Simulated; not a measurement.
# Si_Ga in GaP: formation energy and charge states

Si on a Ga site (Si_Ga) in GaP (F4̄3m), in a supercell of 54 atoms, by r²SCAN. Formation energies are given with chemical potentials of the pure elements. For Ga that is the Ga-rich limit. Other conditions shift all charge states alike, by an amount that depends on the compounds of Si too. The solid line is the lowest formation energy, dotted lines continue each charge state, and the slope is the charge.

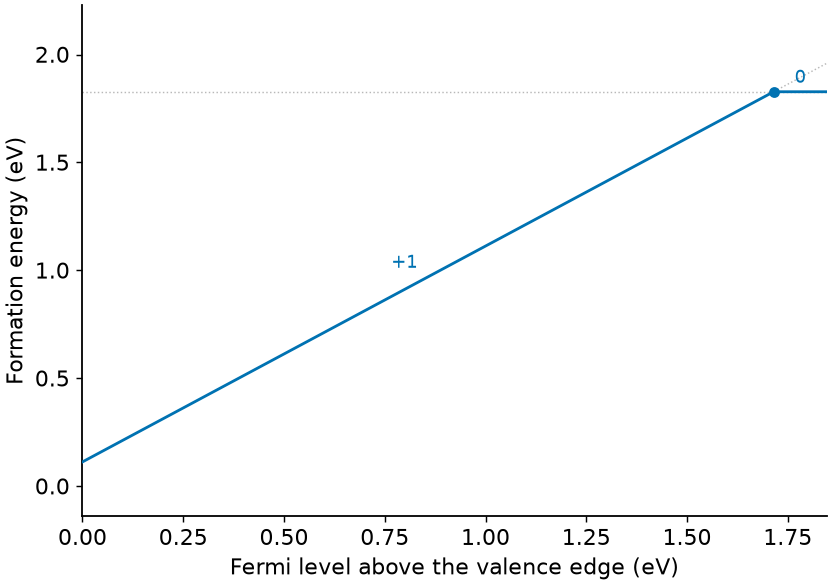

As the Fermi level rises through the gap, the lowest state goes +1 → 0. The transition level is ε(+1/0) = 1.71 eV above the valence edge. ε(+1/0) lies so close to a band edge that a cell of 54 atoms can't tell it from a shallow level.

| charge state | formation energy at the valence edge (eV) | at the conduction edge (eV) |
| --- | --- | --- |
| +1 | 0.11 | 1.96 |
| 0 | 1.83 | 1.83 |

Charge states from +1 to −1 were run. In charge state −1 carriers would sit in a band of the host, so it is left out. The corrections for finite cell size reach 0.11 eV. The gap is 1.85 eV in r²SCAN, as a rule still less than the measured one. Si is taken from the pure element. If one of its compounds is more stable under these conditions, the defect costs more, by the same amount in every charge state.

Unless a measurement is named, the values are calculated.

Measured cost of this study's runs, whether or not they are used above, all on 4 threads of Arm Neoverse V2, shared host:

| run | level | formula | atoms | charge | k-mesh | cutoff | runs | wall time |
| --- | --- | --- | --- | --- | --- | --- | --- | --- |
| relaxation of atoms | r2SCAN | Ga26SiP27 | 54 | -1 | 2×2×2 | 500 eV | 1 | 6.1 min |
| relaxation of atoms | r2SCAN, spin-polarised | Ga26SiP27 | 54 | 0 | 2×2×2 | 500 eV | 1 | 17 min |
| relaxation of atoms | r2SCAN | Ga26SiP27 | 54 | +1 | 2×2×2 | 500 eV | 1 | 5.8 min |
| relaxation of atoms | r2SCAN, spin-polarised | Ga26SiP27 | 54 | -1 | 2×2×2 | 500 eV | 1 | 17 min |
| relaxation of atoms | r2SCAN | GaP | 2 | 0 | 6×6×6 | 500 eV | 1 | 1.9 s |
| SCF, from a saved state | r2SCAN | Ga26SiP27 | 54 | -1 | 2×2×2 | 500 eV | 1 | 77 s |
| SCF, from a saved state | r2SCAN, spin-polarised | Ga26SiP27 | 54 | 0 | 2×2×2 | 500 eV | 3 | 5.1 to 5.3 min each |
| SCF and fields at the nuclei, from a saved state | r2SCAN, spin-polarised | Ga26SiP27 | 54 | 0 | 2×2×2 | 500 eV | 1 | 2.4 min |
| SCF, from a saved state | r2SCAN | Ga26SiP27 | 54 | +1 | 2×2×2 | 500 eV | 1 | 76 s |
| SCF and fields at the nuclei, from a saved state | r2SCAN, spin-polarised | Ga26SiP27 | 54 | -1 | 2×2×2 | 500 eV | 1 | 2.5 min |
| SCF and bands | r2SCAN | GaP | 2 | 0 | 6×6×6 | 500 eV | 1 | 3.1 s |
| place-levels (post-processing) | r2SCAN | Ga26SiP27 | 54 | 0 | – | – | 1 | 0.37 s |

Each time is that of one step. Some steps read the files of earlier runs, which need not all be listed here.
